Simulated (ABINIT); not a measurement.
**Run report: MgS, dielectric calculation (part 1 of 2)**

The run: dielectric calculation of MgS (2 atoms in the cell). Method and program: Kohn-Sham DFT of a periodic cell, PBE, PseudoDojo NC SR PBE v0.5 standard, no spin polarisation (ABINIT 10.8.3).

The structure derives from an entry of the Crystallography Open Database. The geometry was changed: volume scaled by 0.96.

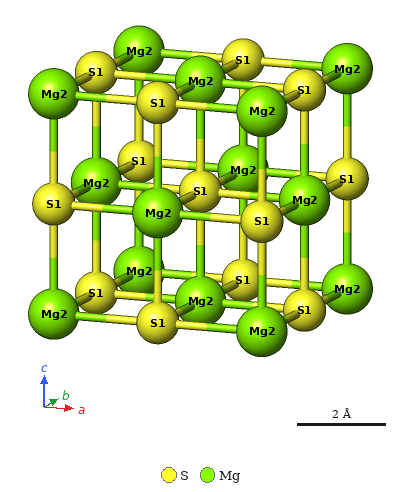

Figure 1. The input geometry (ball-and-stick view of the cell 4 times as large as that of the calculation, set on its symmetry axes, seen slightly off an axis; atoms are numbered from 1 in the order of the input). An atom can appear more than once, as a periodic image. Near neighbours in the periodic cell (some may lie outside the picture): S has 6 Mg at 2.57 Å; Mg has 6 S at 2.57 Å.

Input file:
```
# Datasets
ndtset 3

# Pseudopotentials
pp_dirpath "./"
pseudos "S.upf, Mg.upf"

# Structure
acell 3*1.0 Angstrom
rprim
     0.0000000000     2.5664882573     2.5664882573
     2.5664882573     0.0000000000     2.5664882573
     2.5664882573     2.5664882573     0.0000000000
ntypat 2
znucl 16 12
natom 2
typat 1 2
chkprim 0
chksymtnons 0
tolsym 1.0e-6
xred
            1/2            1/2            1/2
            0.0            0.0            0.0

# Plane-wave basis
ecut 38.0

# k points
ngkpt 4 4 4
nshiftk 4
shiftk
     0.5000000000     0.5000000000     0.5000000000
     0.5000000000     0.0000000000     0.0000000000
     0.0000000000     0.5000000000     0.0000000000
     0.0000000000     0.0000000000     0.5000000000

# Exchange and correlation
ixc 11

# Bands and occupations
nband 8
occopt 1

# SCF cycle
nstep 80
diemac 6.0
npulayit 12

# Output
prteig 0
prtebands 0
prtwf 0
prtden 0
prtpot 0

# Dataset 1: ground state
kptopt1 1
tolvrs1 1.0e-15
prtwf1 1

# Dataset 2: derivatives of the wave functions by k
iscf2 -3
rfelfd2 2
rfdir2 1 1 1
getwfk2 1
kptopt2 2
nqpt2 1
qpt2 0.0 0.0 0.0
tolwfr2 1.0e-18
prtwf2 1

# Dataset 3: response at q = 0 to electric field
rfelfd3 3
rfdir3 1 1 1
getwfk3 1
getddk3 2
kptopt3 2
nqpt3 1
qpt3 0.0 0.0 0.0
tolvrs3 1.0e-6
```

File mrgddb.in:
```
merged_DDB
MgS
2
runo_DS1_DDB
runo_DS3_DDB
```

File anaddb.abi:
```
ddb_filepath "merged_DDB"
output_file "anaddb.abo"
outdata_prefix "ana"
asr 2
chneut 1
dipdip 1
dieflag 2
enunit 0
```

Launch command:
```bash
abinit run.abi > log 2>&1
mrgddb < mrgddb.in > mrgddb.log 2>&1
anaddb anaddb.abi > anaddb.log 2>&1
```

What the program printed:
```
.Version 10.8.3 of ABINIT
 DATASET    1 : space group Fm -3 m (#225); Bravais cF (face-center cubic)
================================================================================
 Values of the parameters that define the memory need for DATASET  1.
     intxc =       0    ionmov =       0      iscf =       7    lmnmax =       6
     lnmax =       6     mgfft =      40  mpssoang =       3    mqgrid =    3001
     natom =       2  nloc_mem =       1    nspden =       1   nspinor =       1
    nsppol =       1      nsym =      48    n1xccc =    2501    ntypat =       2
    occopt =       1   xclevel =       2
       mpw =        2574          nfft =       64000          nkpt =          10
================================================================================
================================================================================

 DATASET    2 : space group Fm -3 m (#225); Bravais cF (face-center cubic)
================================================================================
 Values of the parameters that define the memory need for DATASET  2 (RF).
     intxc =       0      iscf =      -3    lmnmax =       6     lnmax =       6
     mgfft =      40  mpssoang =       3    mqgrid =    3001     natom =       2
  nloc_mem =       1    nspden =       1   nspinor =       1    nsppol =       1
      nsym =      48    n1xccc =    2501    ntypat =       2    occopt =       1
   xclevel =       2
      nfft =       64000          nkpt =         128
================================================================================
================================================================================

 DATASET    3 : space group Fm -3 m (#225); Bravais cF (face-center cubic)
================================================================================
 Values of the parameters that define the memory need for DATASET  3 (RF).
     intxc =       0      iscf =       7    lmnmax =       6     lnmax =       6
     mgfft =      40  mpssoang =       3    mqgrid =    3001     natom =       2
  nloc_mem =       1    nspden =       1   nspinor =       1    nsppol =       1
      nsym =      48    n1xccc =    2501    ntypat =       2    occopt =       1
   xclevel =       2
      nfft =       64000          nkpt =         128
================================================================================
================================================================================

--------------------------------------------------------------------------------
------------- Echo of variables that govern the present computation ------------
--------------------------------------------------------------------------------
 -outvars: echo values of preprocessed input variables --------
            acell      1.8897261259E+00  1.8897261259E+00  1.8897261259E+00 Bohr
              amu      3.20660000E+01  2.43050000E+01
          chkprim           0
      chksymtnons           0
           diemac      6.00000000E+00
             ecut      3.80000000E+01 Hartree
           getddk1          0
           getddk2          0
           getddk3          2
           getwfk1          0
           getwfk2          1
           getwfk3          1
             iscf1          7
             iscf2         -3
             iscf3          7
              ixc          11
           jdtset        1    2    3
                       outvar_i_n : Printing only first  50 k-points.
           kptopt1          1
           kptopt2          2
           kptopt3          2
         kptrlatt        4   -4    4     -4    4    4     -4   -4    4
          kptrlen      3.87996793E+01
            natom           2
            nband1          8
            nband2          8
            nband3          8
           ndtset           3
            ngfft          40      40      40
             nkpt1         10
             nkpt2        128
             nkpt3        128
         npulayit          12
             nqpt1          0
             nqpt2          1
             nqpt3          1
            nstep          80
             nsym          48
           ntypat           2
        optdriver1          0
        optdriver2          1
        optdriver3          1
           prtden           0
        prtebands           0
           prteig           0
            prtwf1          1
            prtwf2          1
            prtwf3          0
           rfelfd1          0
           rfelfd2          2
           rfelfd3          3
            rprim      0.0000000000E+00  2.5664882573E+00  2.5664882573E+00
                       2.5664882573E+00  0.0000000000E+00  2.5664882573E+00
                       2.5664882573E+00  2.5664882573E+00  0.0000000000E+00
           shiftk      5.00000000E-01  5.00000000E-01  5.00000000E-01
          spgroup         225
           tolsym      1.00000000E-06
           tolvrs1     1.00000000E-15
           tolvrs2     0.00000000E+00
           tolvrs3     1.00000000E-06
           tolwfr1     0.00000000E+00
           tolwfr2     1.00000000E-18
           tolwfr3     0.00000000E+00
            typat      1  2
                       outvars : Printing only first  50 k-points.
           xangst      2.5664882573E+00  2.5664882573E+00  2.5664882573E+00
                       0.0000000000E+00  0.0000000000E+00  0.0000000000E+00
            xcart      4.8499599117E+00  4.8499599117E+00  4.8499599117E+00
                       0.0000000000E+00  0.0000000000E+00  0.0000000000E+00
             xred      5.0000000000E-01  5.0000000000E-01  5.0000000000E-01
                       0.0000000000E+00  0.0000000000E+00  0.0000000000E+00
            znucl       16.00000   12.00000

================================================================================

 chkinp: Checking input parameters for consistency, jdtset=   1.

 chkinp: Checking input parameters for consistency, jdtset=   2.

 chkinp: Checking input parameters for consistency, jdtset=   3.

================================================================================
== DATASET  1 ==================================================================

--- !DatasetInfo
iteration_state: {dtset: 1, }
dimensions: {natom: 2, nkpt: 10, mband: 8, nsppol: 1, nspinor: 1, nspden: 1, mpw: 2574, }
cutoff_energies: {ecut:  38.0, pawecutdg:  -1.0, }
electrons: {nelect:   1.60000000E+01, charge:   0.00000000E+00, occopt:   1.00000000E+00, tsmear:   1.00000000E-02, }
meta: {optdriver: 0, ionmov: 0, optcell: 0, iscf: 7, paral_kgb: 0, }
...

 Exchange-correlation functional for the present dataset will be:
  GGA: Perdew-Burke-Ernzerhof functional - ixc=11
  J.P.Perdew, K.Burke, M.Ernzerhof, PRL 77, 3865 (1996)

 Real(R)+Recip(G) space primitive vectors, cartesian coordinates (Bohr,Bohr^-1):
 R(1)=  0.0000000  4.8499599  4.8499599  G(1)= -0.1030936  0.1030936  0.1030936
 R(2)=  4.8499599  0.0000000  4.8499599  G(2)=  0.1030936 -0.1030936  0.1030936
 R(3)=  4.8499599  4.8499599  0.0000000  G(3)=  0.1030936  0.1030936 -0.1030936
 Unit cell volume ucvol=  2.2816259E+02 bohr^3
 Angles (23,13,12)=  6.00000000E+01  6.00000000E+01  6.00000000E+01 degrees

 getcut: wavevector=  0.0000  0.0000  0.0000  ngfft=  40  40  40
         ecut(hartree)=     38.000   => boxcut(ratio)=   2.10160

--- Pseudopotential description ------------------------------------------------
- pspini: atom type   1  psp file is ./S.upf
  16.00000   6.00000  220131                  znucl, zion, pspdat
12 -101130 2 -1 1148                          pspcod,pspxc,lmax,lloc,mmax
     nproj     2     2     2

- pspini: atom type   2  psp file is ./Mg.upf
  12.00000  10.00000  171031                  znucl, zion, pspdat
12 -101130 1 -1 1510                          pspcod,pspxc,lmax,lloc,mmax
     nproj     2     2     0

   2.92331580E+02                                ecore*ucvol(ha*bohr**3)
--------------------------------------------------------------------------------

================================================================================

--- !BeginCycle
iteration_state: {dtset: 1, }
solver: {iscf: 7, nstep: 80, nline: 4, wfoptalg: 0, }
tolerances: {tolvrs: 1.00E-15, }
...

     iter   Etot(hartree)      deltaE(h)  residm     vres2
 ETOT  1  -70.434385657789    -7.043E+01 3.751E-01 1.246E+02
 ETOT  2  -70.502745907185    -6.836E-02 1.684E-06 1.192E+01
 ETOT  3  -70.504186588708    -1.441E-03 1.260E-05 1.504E-01
 ETOT  4  -70.504196172177    -9.583E-06 7.045E-08 2.640E-03
 ETOT  5  -70.504196370974    -1.988E-07 4.838E-09 2.159E-04
 ETOT  6  -70.504196412561    -4.159E-08 6.718E-10 1.601E-06
 ETOT  7  -70.504196412695    -1.342E-10 9.007E-13 2.636E-08
 ETOT  8  -70.504196412694     8.384E-13 2.271E-14 1.552E-10
 ETOT  9  -70.504196412699    -5.031E-12 2.131E-16 4.013E-13
 ETOT 10  -70.504196412701    -1.720E-12 5.355E-19 5.990E-15
 ETOT 11  -70.504196412696     4.363E-12 4.525E-21 1.982E-17

 At SCF step   11       vres2   =  1.98E-17 < tolvrs=  1.00E-15 =>converged.

 Cartesian components of stress tensor (hartree/bohr^3)
  sigma(1 1)= -1.41961646E-04  sigma(3 2)=  0.00000000E+00
  sigma(2 2)= -1.41961646E-04  sigma(3 1)=  0.00000000E+00
  sigma(3 3)= -1.41961646E-04  sigma(2 1)=  0.00000000E+00

--- !ResultsGS
iteration_state: {dtset: 1, }
comment   : Summary of ground state results
lattice_vectors:
- [  0.0000000,   4.8499599,   4.8499599, ]
- [  4.8499599,   0.0000000,   4.8499599, ]
- [  4.8499599,   4.8499599,   0.0000000, ]
lattice_lengths: [   6.85888,    6.85888,    6.85888, ]
lattice_angles: [ 60.000,  60.000,  60.000, ] # degrees, (23, 13, 12)
lattice_volume:   2.2816259E+02
convergence: {deltae:  4.363E-12, res2:  1.982E-17, residm:  4.525E-21, diffor: null, }
etotal    :  -7.05041964E+01
entropy   :   0.00000000E+00
fermie    :   1.67555078E-01
cartesian_stress_tensor: # hartree/bohr^3
- [ -1.41961646E-04,   0.00000000E+00,   0.00000000E+00, ]
- [  0.00000000E+00,  -1.41961646E-04,   0.00000000E+00, ]
- [  0.00000000E+00,   0.00000000E+00,  -1.41961646E-04, ]
pressure_GPa:   4.1767E+00
xred      :
- [  5.0000E-01,   5.0000E-01,   5.0000E-01,  S]
- [  0.0000E+00,   0.0000E+00,   0.0000E+00, Mg]
cartesian_forces: # hartree/bohr
- [ -0.00000000E+00,  -0.00000000E+00,  -0.00000000E+00, ]
- [ -0.00000000E+00,  -0.00000000E+00,  -0.00000000E+00, ]
force_length_stats: {min:   0.00000000E+00, max:   0.00000000E+00, mean:   0.00000000E+00, }
...

 Integrated electronic density in atomic spheres:
 ------------------------------------------------
 Atom  Sphere_radius  Integrated_density
    1        2.00000          4.02117186
    2        2.00000          8.28860202
================================================================================

 ----iterations are completed or convergence reached----

 Mean square residual over all n,k,spin=   24.034E-22; max=  45.250E-22
 reduced coordinates (array xred) for    2 atoms
       0.500000000000      0.500000000000      0.500000000000
       0.000000000000      0.000000000000      0.000000000000
 rms dE/dt=  0.0000E+00; max dE/dt=  0.0000E+00; dE/dt below (all hartree)
    1       0.000000000000      0.000000000000      0.000000000000
    2       0.000000000000      0.000000000000      0.000000000000

 cartesian coordinates (angstrom) at end:
    1      2.56648825730000     2.56648825730000     2.56648825730000
    2      0.00000000000000     0.00000000000000     0.00000000000000

 cartesian forces (hartree/bohr) at end:
    1     -0.00000000000000    -0.00000000000000    -0.00000000000000
    2     -0.00000000000000    -0.00000000000000    -0.00000000000000
 frms,max,avg= 0.0000000E+00 0.0000000E+00   0.000E+00  0.000E+00  0.000E+00 h/b

 cartesian forces (eV/Angstrom) at end:
    1     -0.00000000000000    -0.00000000000000    -0.00000000000000
    2     -0.00000000000000    -0.00000000000000    -0.00000000000000
 frms,max,avg= 0.0000000E+00 0.0000000E+00   0.000E+00  0.000E+00  0.000E+00 e/A
 length scales=  1.889726125908  1.889726125908  1.889726125908 bohr
              =  1.000000000000  1.000000000000  1.000000000000 angstroms
 Fermi (or HOMO) energy (hartree) =   0.16756   Average Vxc (hartree)=  -0.37073
 Eigenvalues (hartree) for nkpt=  10  k points:
 kpt#   1, nband=  8, wtk=  0.09375, kpt= -0.1250 -0.2500  0.0000 (reduced coord)
  -2.57353   -1.35197   -1.35188   -1.35188   -0.28199    0.08376    0.14777    0.14986
 prteigrs : prtvol=0 or 1, do not print more k-points.

--- !EnergyTerms
iteration_state     : {dtset: 1, }
comment             : Components of total free energy in Hartree
kinetic             :  3.79351510752944E+01
hartree             :  2.19608336303427E+01
xc                  : -1.11593793480766E+01
Ewald energy        : -3.88822383071882E+01
psp_core            :  1.28124236865816E+00
local_psp           : -6.50907977684653E+01
non_local_psp       : -1.65490080632615E+01
total_energy        : -7.05041964126964E+01
total_energy_eV     : -1.91851692054839E+03
band_energy         : -1.32347894090583E+01
...

 Cartesian components of stress tensor (hartree/bohr^3)
  sigma(1 1)= -1.41961646E-04  sigma(3 2)=  0.00000000E+00
  sigma(2 2)= -1.41961646E-04  sigma(3 1)=  0.00000000E+00
  sigma(3 3)= -1.41961646E-04  sigma(2 1)=  0.00000000E+00

-Cartesian components of stress tensor (GPa)         [Pressure=  4.1767E+00 GPa]
- sigma(1 1)= -4.17665583E+00  sigma(3 2)=  0.00000000E+00
- sigma(2 2)= -4.17665583E+00  sigma(3 1)=  0.00000000E+00
- sigma(3 3)= -4.17665583E+00  sigma(2 1)=  0.00000000E+00

================================================================================
== DATASET  2 ==================================================================

--- !DatasetInfo
iteration_state: {dtset: 2, }
dimensions: {natom: 2, nkpt: 128, mband: 8, nsppol: 1, nspinor: 1, nspden: 1, mpw: 2574, }
cutoff_energies: {ecut:  38.0, pawecutdg:  -1.0, }
electrons: {nelect:   1.60000000E+01, charge:   0.00000000E+00, occopt:   1.00000000E+00, tsmear:   1.00000000E-02, }
meta: {optdriver: 1, rfelfd: 2, }
...

 mkfilename : getwfk/=0, take file _WFK from output of DATASET   1.

 Exchange-correlation functional for the present dataset will be:
  GGA: Perdew-Burke-Ernzerhof functional - ixc=11
  J.P.Perdew, K.Burke, M.Ernzerhof, PRL 77, 3865 (1996)
```

The ABINIT run behind this (2 atoms in its input) took 5.9 min on one thread of Intel Xeon Platinum 8259CL (Skylake/Cascade Lake). The host was shared, so the time is rough.
